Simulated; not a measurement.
**WNH₃ (singlet): trial inputs and their diagnosis at a displaced geometry (v2)**

2 inputs are run for WNH₃ (singlet) as typed; the log has to tell whether the result can be used and what must change.

Method: the settings change from run to run; program: unnamed code, Gaussian basis.

12 further runs of the same task are left out: 3 for a known fault of the program, 4 that didn't finish, 5 set aside as unsound or not needed. Runs told in other sessions of the task aren't counted.

### Step 1. What is computed

The geometry is a PBE0/def2-TZVP stationary point (not a proven minimum) with its atoms shifted at random (size 0.100 Å). No spin-orbit coupling is included. Elements past krypton take def2 core potentials.

5 atoms, charge 0, spin multiplicity 1.

Atoms are counted from 1 here; the program's logs count them from 0.

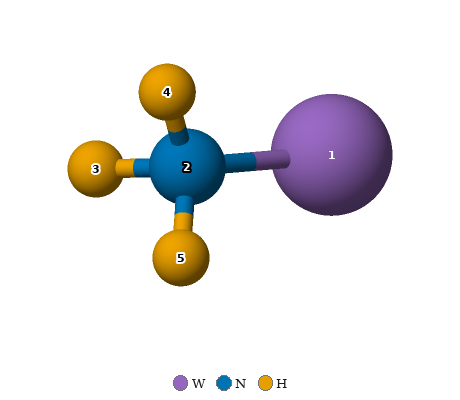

The structure; tungsten purple, nitrogen blue, hydrogen amber; atoms are numbered from 1 in the order of the file.

As a file:

```
W    -0.1715    0.0018    0.0006
N     1.7684   -0.0051   -0.0012
H     2.2097   -0.9943   -0.0066
H     2.3084    0.3860    0.8302
H     2.1948    0.3581   -0.9253
```

### Step 2. Attempt 1

in.yaml reads:

```yaml
crystal:
  periodic: [false, false, false]
  atoms:
    - {symbol: W, position_ang: [-0.171538, 0.001758, 0.000646]}
    - {symbol: N, position_ang: [1.768388, -0.005073, -0.001173]}
    - {symbol: H, position_ang: [2.209747, -0.994310, -0.006586]}
    - {symbol: H, position_ang: [2.308443, 0.386023, 0.830229]}
    - {symbol: H, position_ang: [2.194789, 0.358071, -0.925262]}
basis:
  gaussian: {orbitals: def2-SVP}
correlation: {active_space: {window: {electrons: 2, orbitals: 2}, states: [{multiplicity: 1, irrep: Sigma, weights: [1]}]}}
```

Command:

```
$ dft run in.yaml --threads 1 --pin off --events-out ev --progress --plain --max-ram 2393MiB
```

Output:

```text
Functional definition: HF
  name "HF"
  cite "Fock, Z. Phys. 61, 126 (1930) doi:10.1007/BF01340294"
  parent pbe
  exchange = exact_x
  correlation = 0
1193 factors; integrals over basis functions are off by at most 2.1e-7 eV
mean field evaluation 1: about -3325.6633 eV, gradient 2.3e1 eV
mean field evaluation 2: about -3325.6671 eV, gradient 2.3e1 eV
mean field evaluation 4: about -3327.7977 eV, gradient 4.7e0 eV
mean field evaluation 8: about -3328.8266 eV, gradient 8.0e-1 eV
mean field evaluation 16: about -3328.8359 eV, gradient 2.5e-6 eV
mean field evaluation 32: about -3328.8359 eV, gradient 6.2e-2 eV
mean field evaluation 64: about -3328.3904 eV, gradient 2.3e0 eV
mean field evaluation 96: about -3328.8359 eV, gradient 4.3e-2 eV
mean field evaluation 128: about -3328.8359 eV, gradient 1.7e-4 eV
mean field -3328.83588794 eV, -122.3324625157 hartree, gradient 2.5e-6 eV, S^2 0.000000; 12 other end points of the search recorded, 0 dependent functions left out
reference -3328.83588794 eV, -122.3324625157 hartree; 12, 12 occupied and 49, 49 virtual orbitals, 1193 factors
Error: the irrep Sigma is not accepted for these orbitals, which take A, or 1 to 1
```

It took 1.8 s on 1 thread of Arm Neoverse V2, shared host.

**Diagnosis.** The run stopped with an error. The symmetry label isn't among those of the (sub)group in which the program labels its orbitals. Fix: name an irrep that the log lists.

### Step 3. Attempt 2

in.yaml reads:

```yaml
crystal:
  periodic: [false, false, false]
  atoms:
    - {symbol: W, position_ang: [-0.171538, 0.001758, 0.000646]}
    - {symbol: N, position_ang: [1.768388, -0.005073, -0.001173]}
    - {symbol: H, position_ang: [2.209747, -0.994310, -0.006586]}
    - {symbol: H, position_ang: [2.308443, 0.386023, 0.830229]}
    - {symbol: H, position_ang: [2.194789, 0.358071, -0.925262]}
basis:
  gaussian: {orbitals: def2-SVP}
magnetization: {spin_polarized: false}
correlation: {method: fic_mrcisd_q, electrons: outside_noble_gas}
```

The command is unchanged.

Output:

```text
Error: this correlation method needs an active space: name one as the reference
```

It took 0.03 s on 1 thread of Arm Neoverse V2, shared host.

Diagnosis: The run was refused. This method needs an active space and has none. Fix: add an active_space block.

### Step 4. How the runs ended

```
attempt                    level                ended                                                                                            cause    time
      1     CASSCF(2,2)/def2-SVP  stopped by an error  the symmetry label isn't among those of the (sub)group in which the program labels its orbitals   1.8 s
      2  'fic_mrcisd_q'/def2-SVP              refused                                                   this method needs an active space and has none  0.03 s
```

1 stopped by an error, 1 refused.
